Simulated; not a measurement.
**Sc: a listed cell, distorted in several ways**

How do energy, forces, pressure and gap of Sc change under moves of single atoms, random distortions, further strains and shifts, swapped elements, distortions that keep the symmetry, other functionals? Each case is one self-consistent run.

Program: an electronic-structure code. Level of theory: DFT PBEsol, scalar-relativistic, plane waves, PAW. These are calculated values, not measurements.

1 further run of the same task is left out (set aside as unsound or not needed).

## 1. The structure to begin with

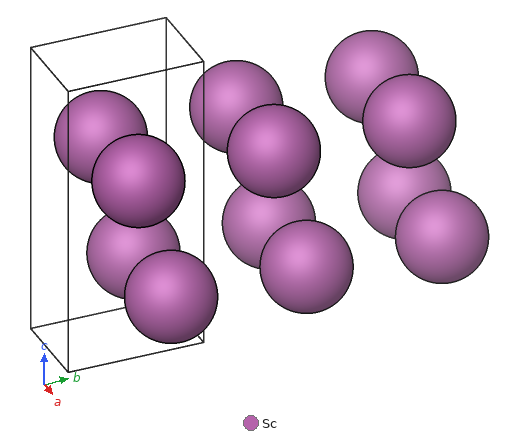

Start, viewed slightly off an axis; scandium pink. 2×3×1 cells are drawn.

As a file:

```
Sc
1.0
     3.30880    0.00000    0.00000
    -1.65440    2.86550    0.00000
     0.00000    0.00000    5.26800
Sc
2
Direct
  0.33333 0.66667 0.25000
  0.66667 0.33333 0.75000
```

The structure comes from the Crystallography Open Database.

## 2. A change within the space group

The change: strain xx, yy, zz, yz, xz, xy = -3.3, -3.3, +5.7, +0.0, +0.0, +0.0 %.

input.yaml

```yaml
crystal:
  lattice:
    - [3.2004678541, 0.0, 0.0]
    - [-1.600233927, 2.7716864656, 0.0]
    - [0.0, 0.0, 5.56964568]
  atoms:
    - { symbol: Sc, position: [0.3333333333, 0.6666666667, 0.25] }
    - { symbol: Sc, position: [0.6666666667, 0.3333333333, 0.75] }
basis:
  ecutwfc: 420
kpoints:
  mp_grid: { grid: [15, 15, 8] }
hamiltonian:
  xc: pbesol
scf:
  occupations: { method: gaussian, width: 0.1 }
output:
  forces: true
  stress: true
  eigenvalues: true
```

Standard output (excerpt; [...] marks lines left out):

```text
Warning: RAYON_NUM_THREADS=1 ignored (pool sized by the plan → 1); use --threads N
[...]
Pseudopotentials: kind: paw
Pseudopotential: Sc, paw, valence charge 11, recommended cutoff 420 eV (normal), Sc.paw
Functional definition: PBEsol
[...]
Crystal: 2 atoms, lattice volume = 49.407 Å³
Basis set: ecut = 420 eV, 991 PW (Γ), exchange–correlation on 48×48×80 points (8 copies of the dense FFT grid, shifted against one another)
Bands: 15, of which v1, the nominal top of the filled ones, is band 11 counted from 1 (10 counted from 0)
Symmetry: 24 space group operations
Space group: P63/mmc (ITA 194), of the structure as read, at distance tolerance 3.7e-5 Å
k-points: 135 of 1800
[...]
SCF iter   1: F=—  HF=-4222.646806 eV  |F-HF|=—  |Δ(HF+E_count)|=         —  Δρ=4.55e-3  dr2=1.07e-2  ethr=1.77e-3  ⟨swp⟩=3.2  Hψ=8277  notcnv=0
[...]
SCF iter   6: F=-4222.642534 eV  HF=-4222.642534 eV  |F-HF|=3.24e-10  |Δ(HF+E_count)|=   1.22e-9  Δρ=1.37e-6  dr2=4.92e-10  ethr=2.04e-10  ⟨swp⟩=1.1  Hψ=6296  notcnv=0
[...]
SCF converged after 6 iterations
Free energy (F): -4222.642534 eV
[...]
E sigma→0 (E₀):  -4222.630367 eV
Entropy (-TS):   -0.024334 eV (-12.167 meV/atom)
Fermi energy:    9.141408 eV
[...]
--- Forces (eV/Å), atoms counted from 1 ---
  atom   1  Sc     0.00000000     0.00000000     0.00000000
  atom   2  Sc     0.00000000    -0.00000000    -0.00000000
[...]
--- Stress (GPa, compression-positive) ---
        0.540404       0.000000       0.000000
        0.000000       0.540404      -0.000000
        0.000000      -0.000000      -6.840866
  P = ⅓ Tr σ = -1.9200 GPa (-19.200 kbar)
--- Band table (eV; the first three rows and the last of 135) ---
  k-point 0: bands = ["-40.0929", "-40.0477", "-18.9507", "-18.6139", "-18.6139", "-18.6134", "-18.5778", "-18.5778", "4.0003", "7.2397", "9.0274", "10.3718", "10.7962", "10.7962", "11.0945"]
[...]
```

It took 9.7 s on 1 thread of an Arm CPU, shared host; peak memory 0.36 GiB.

## 3. A change within the space group

What differs from the listed cell: strain xx, yy, zz, yz, xz, xy = +3.2, +3.2, +6.2, +0.0, +0.0, +0.0 %.

Changes to input.yaml since step 2:

```diff
@@ -2,5 +2,5 @@
   lattice:
-    - [3.2004678541, 0.0, 0.0]
-    - [-1.600233927, 2.7716864656, 0.0]
-    - [0.0, 0.0, 5.56964568]
+    - [3.4154404535, 0.0, 0.0]
+    - [-1.7077202267, 2.9578581978, 0.0]
+    - [0.0, 0.0, 5.59582764]
   atoms:
@@ -20 +20,2 @@
   eigenvalues: true
+  populations: true
```

Standard output (excerpt; [...] marks lines left out):

```text
Warning: RAYON_NUM_THREADS=1 ignored (pool sized by the plan → 1); use --threads N
[...]
[... 3 set-up lines as earlier in the session ...]
[...]
Crystal: 2 atoms, lattice volume = 56.531 Å³
Basis set: ecut = 420 eV, 1099 PW (Γ), exchange–correlation on 48×48×80 points (8 copies of the dense FFT grid, shifted against one another)
Bands: 15, of which v1, the nominal top of the filled ones, is band 11 counted from 1 (10 counted from 0)
[... 1 set-up line as earlier in the session ...]
Space group: P63/mmc (ITA 194), of the structure as read, at distance tolerance 3.8e-5 Å
k-points: 135 of 1800
[...]
SCF iter   1: F=—  HF=-4222.487475 eV  |F-HF|=—  |Δ(HF+E_count)|=         —  Δρ=3.83e-3  dr2=8.77e-3  ethr=1.77e-3  ⟨swp⟩=3.1  Hψ=8287  notcnv=0
[...]
SCF iter   6: F=-4222.484192 eV  HF=-4222.484192 eV  |F-HF|=1.99e-10  |Δ(HF+E_count)|=  8.45e-10  Δρ=1.38e-6  dr2=5.88e-10  ethr=2.38e-10  ⟨swp⟩=2.1  Hψ=6218  notcnv=0
[...]
SCF converged after 6 iterations
Free energy (F): -4222.484192 eV
[...]
E sigma→0 (E₀):  -4222.470813 eV
Entropy (-TS):   -0.026758 eV (-13.379 meV/atom)
Fermi energy:    7.689670 eV
[...]
--- Forces (eV/Å), atoms counted from 1 ---
  atom   1  Sc     0.00000000     0.00000000     0.00000000
  atom   2  Sc     0.00000000    -0.00000000    -0.00000000
[...]
--- Stress (GPa, compression-positive) ---
       -6.615716       0.000000       0.000000
        0.000000      -6.615716      -0.000000
        0.000000      -0.000000      -9.105754
  P = ⅓ Tr σ = -7.4457 GPa (-74.457 kbar)
--- Band table (eV; the first three rows and the last of 135) ---
  k-point 0: bands = ["-41.8922", "-41.8600", "-20.6898", "-20.4837", "-20.4837", "-20.4507", "-20.4507", "-20.4455", "2.8303", "6.0906", "7.7633", "9.0772", "9.1283", "9.1283", "9.4364"]
[...]
--- Löwdin populations: 2 sites ---
  site symbol       q [e]
     0     Sc     10.8301
     1     Sc     10.8301
  spilling = 0.015446 (of n_electrons = 22.000000)
```

It took 13 s on 1 thread of an Arm CPU, shared host; peak memory 0.36 GiB.

Per atom:

| atom | Löwdin electrons |
| --- | --- |
| Sc1 | 10.83 |
| Sc2 | 10.83 |

The Löwdin counts miss 0.34 of the 22 electrons, which the atomic orbitals do not span, so they are no charges.

## 4. One element swapped, cell strained: Sc → Tl, first probe

The change: Tl takes all sites of Sc, and lengths are scaled by 0.912 as a first guess of the size; strain xx, yy, zz, yz, xz, xy = -0.1, -0.1, +8.9, +0.0, +0.0, +0.0 %.

input.yaml

```yaml
crystal:
  lattice:
    - [3.0138282965, 0.0, 0.0]
    - [-1.5069141482, 2.6100518674, 0.0]
    - [0.0, 0.0, 5.2306591765]
  atoms:
    - { symbol: Tl, position: [0.3333333333, 0.6666666667, 0.25] }
    - { symbol: Tl, position: [0.6666666667, 0.3333333333, 0.75] }
basis:
  ecutwfc: 420
kpoints:
  mp_grid: { grid: [9, 9, 4] }
hamiltonian:
  xc: pbesol
scf:
  occupations: { method: gaussian, width: 0.1 }
output:
  forces: true
  stress: true
  eigenvalues: true
```

Standard output (excerpt; [...] marks lines left out):

```text
Warning: RAYON_NUM_THREADS=1 ignored (pool sized by the plan → 1); use --threads N
[...]
[... 1 set-up line as earlier in the session ...]
Pseudopotential: Tl, paw, valence charge 13, recommended cutoff 420 eV (normal), Tl.paw
[... 1 set-up line as earlier in the session ...]
[...]
Crystal: 2 atoms, lattice volume = 41.146 Å³
Basis set: ecut = 420 eV, 773 PW (Γ), exchange–correlation on 48×48×72 points (8 copies of the dense FFT grid, shifted against one another)
Bands: 17, of which v1, the nominal top of the filled ones, is band 13 counted from 1 (12 counted from 0)
[... 1 set-up line as earlier in the session ...]
Space group: P63/mmc (ITA 194), of the structure as read, at distance tolerance 3.5e-5 Å
k-points: 36 of 324
[...]
SCF iter   1: F=—  HF=-22590.230616 eV  |F-HF|=—  |Δ(HF+E_count)|=         —  Δρ=2.66e-3  dr2=2.94e-3  ethr=1.77e-3  ⟨swp⟩=5.5  Hψ=3156  notcnv=0
[...]
SCF iter   6: F=-22590.227596 eV  HF=-22590.227596 eV  |F-HF|=7.86e-10  |Δ(HF+E_count)|=   1.33e-8  Δρ=3.39e-6  dr2=4.88e-9  ethr=1.94e-10  ⟨swp⟩=3.0  Hψ=2066  notcnv=0
[...]
SCF converged after 6 iterations
Free energy (F): -22590.227596 eV
[...]
E sigma→0 (E₀):  -22590.223123 eV
Entropy (-TS):   -0.008946 eV (-4.473 meV/atom)
Fermi energy:    15.988361 eV
[...]
--- Forces (eV/Å), atoms counted from 1 ---
  atom   1  Tl    -0.00000000    -0.00000000     0.00000000
  atom   2  Tl     0.00000000     0.00000000    -0.00000000
[...]
--- Stress (GPa, compression-positive) ---
       31.035152       0.000000      -0.000000
       -0.000000      31.035152      -0.000000
       -0.000000      -0.000000      28.322825
  P = ⅓ Tr σ = 30.1310 GPa (301.310 kbar)
--- Band table (eV; the first three rows and the last of 36) ---
  k-point 0: bands = ["2.7597", "3.0030", "3.4531", "3.6036", "3.6036", "3.7002", "3.7002", "4.1164", "4.1164", "4.6361", "4.6361", "10.0406", "11.0148", "26.4350", "27.0261", "27.5562", "27.5562"]
[...]
```

It took 3.1 s on 1 thread of an Arm CPU, shared host; peak memory 0.28 GiB.

## 5. Substitution of an element, cell strained: Sc → Tl

Changes to input.yaml since step 4:

```diff
@@ -11,3 +11,3 @@
 kpoints:
-  mp_grid: { grid: [9, 9, 4] }
+  mp_grid: { grid: [18, 18, 8] }
 hamiltonian:
@@ -20 +20,2 @@
   eigenvalues: true
+  populations: true
```

Standard output (excerpt; [...] marks lines left out):

```text
Warning: RAYON_NUM_THREADS=1 ignored (pool sized by the plan → 1); use --threads N
[...]
[... 3 set-up lines as earlier in the session ...]
[...]
Crystal: 2 atoms, lattice volume = 41.146 Å³
Basis set: ecut = 420 eV, 773 PW (Γ), exchange–correlation on 48×48×72 points (8 copies of the dense FFT grid, shifted against one another)
Bands: 17, of which v1, the nominal top of the filled ones, is band 13 counted from 1 (12 counted from 0)
[... 2 set-up lines as earlier in the session ...]
k-points: 185 of 2592
[...]
SCF iter   1: F=—  HF=-22590.296137 eV  |F-HF|=—  |Δ(HF+E_count)|=         —  Δρ=2.76e-3  dr2=3.18e-3  ethr=1.77e-3  ⟨swp⟩=5.3  Hψ=15988  notcnv=0
[...]
SCF iter   6: F=-22590.292717 eV  HF=-22590.292717 eV  |F-HF|=1.56e-9  |Δ(HF+E_count)|=   1.12e-8  Δρ=2.81e-6  dr2=4.38e-9  ethr=1.00e-10  ⟨swp⟩=3.2  Hψ=10393  notcnv=0
[...]
SCF converged after 6 iterations
Free energy (F): -22590.292717 eV
[...]
E sigma→0 (E₀):  -22590.291021 eV
Entropy (-TS):   -0.003393 eV (-1.696 meV/atom)
Fermi energy:    16.007807 eV
[...]
--- Forces (eV/Å), atoms counted from 1 ---
  atom   1  Tl    -0.00000000    -0.00000000     0.00000000
  atom   2  Tl     0.00000000     0.00000000    -0.00000000
[...]
--- Stress (GPa, compression-positive) ---
       31.825512       0.000000      -0.000000
        0.000000      31.825512      -0.000000
       -0.000000      -0.000000      25.194725
  P = ⅓ Tr σ = 29.6152 GPa (296.152 kbar)
--- Band table (eV; the first three rows and the last of 185) ---
  k-point 0: bands = ["2.7557", "3.0013", "3.4500", "3.5995", "3.5995", "3.6961", "3.6961", "4.1126", "4.1126", "4.6320", "4.6320", "10.0386", "11.0154", "26.4350", "27.0252", "27.5563", "27.5563"]
[...]
--- Löwdin populations: 2 sites ---
  site symbol       q [e]
     0     Tl     12.9666
     1     Tl     12.9666
  spilling = 0.002567 (of n_electrons = 26.000000)
```

Run time: 16 s. Hardware: 1 thread of an Arm CPU, shared host; peak memory 0.36 GiB.

Site by site:

| atom | Löwdin electrons |
| --- | --- |
| Tl1 | 12.97 |
| Tl2 | 12.97 |

## 6. Functional and cell changed: PBE

What differs from the listed cell: strain xx, yy, zz, yz, xz, xy = +1.4, +1.4, +2.9, +0.0, +0.0, +0.0 %.

input.yaml

```yaml
crystal:
  lattice:
    - [3.3538968126, 0.0, 0.0]
    - [-1.6769484063, 2.9045598414, 0.0]
    - [0.0, 0.0, 5.41882284]
  atoms:
    - { symbol: Sc, position: [0.3333333333, 0.6666666667, 0.25] }
    - { symbol: Sc, position: [0.6666666667, 0.3333333333, 0.75] }
basis:
  ecutwfc: 420
kpoints:
  mp_grid: { grid: [15, 15, 8] }
hamiltonian:
  xc: pbe
scf:
  occupations: { method: gaussian, width: 0.1 }
output:
  forces: true
  stress: true
  eigenvalues: true
```

Standard output (excerpt; [...] marks lines left out):

```text
Warning: RAYON_NUM_THREADS=1 ignored (pool sized by the plan → 1); use --threads N
[...]
[... 2 set-up lines as earlier in the session ...]
Functional definition: PBE
[...]
Crystal: 2 atoms, lattice volume = 52.788 Å³
Basis set: ecut = 420 eV, 1039 PW (Γ), exchange–correlation on 48×48×80 points (8 copies of the dense FFT grid, shifted against one another)
Bands: 15, of which v1, the nominal top of the filled ones, is band 11 counted from 1 (10 counted from 0)
[... 2 set-up lines as earlier in the session ...]
k-points: 135 of 1800
[...]
SCF iter   1: F=—  HF=-4271.581064 eV  |F-HF|=—  |Δ(HF+E_count)|=         —  Δρ=1.82e-3  dr2=1.56e-3  ethr=1.77e-3  ⟨swp⟩=3.1  Hψ=8355  notcnv=0
[...]
SCF iter   6: F=-4271.580517 eV  HF=-4271.580517 eV  |F-HF|=2.01e-10  |Δ(HF+E_count)|=   1.84e-8  Δρ=1.28e-6  dr2=4.92e-10  ethr=1.13e-10  ⟨swp⟩=2.1  Hψ=6072  notcnv=0
[...]
SCF converged after 6 iterations
Free energy (F): -4271.580517 eV
[...]
E sigma→0 (E₀):  -4271.568340 eV
Entropy (-TS):   -0.024355 eV (-12.178 meV/atom)
Fermi energy:    8.502198 eV
[...]
--- Forces (eV/Å), atoms counted from 1 ---
  atom   1  Sc     0.00000000    -0.00000000     0.00000000
  atom   2  Sc     0.00000000     0.00000000    -0.00000000
[...]
--- Stress (GPa, compression-positive) ---
       -2.493236      -0.000000       0.000000
       -0.000000      -2.493236      -0.000000
        0.000000      -0.000000      -4.744250
  P = ⅓ Tr σ = -3.2436 GPa (-32.436 kbar)
--- Band table (eV; the first three rows and the last of 135) ---
  k-point 0: bands = ["-41.1030", "-41.0575", "-19.8564", "-19.5934", "-19.5934", "-19.5495", "-19.5495", "-19.5393", "3.5070", "6.8786", "8.7339", "10.0306", "10.0306", "10.0562", "10.3887"]
[...]
```

Wall time 9.4 s (1 thread of an Arm CPU, shared host); peak memory 0.36 GiB.

(Part 1 of 2 ends here.)
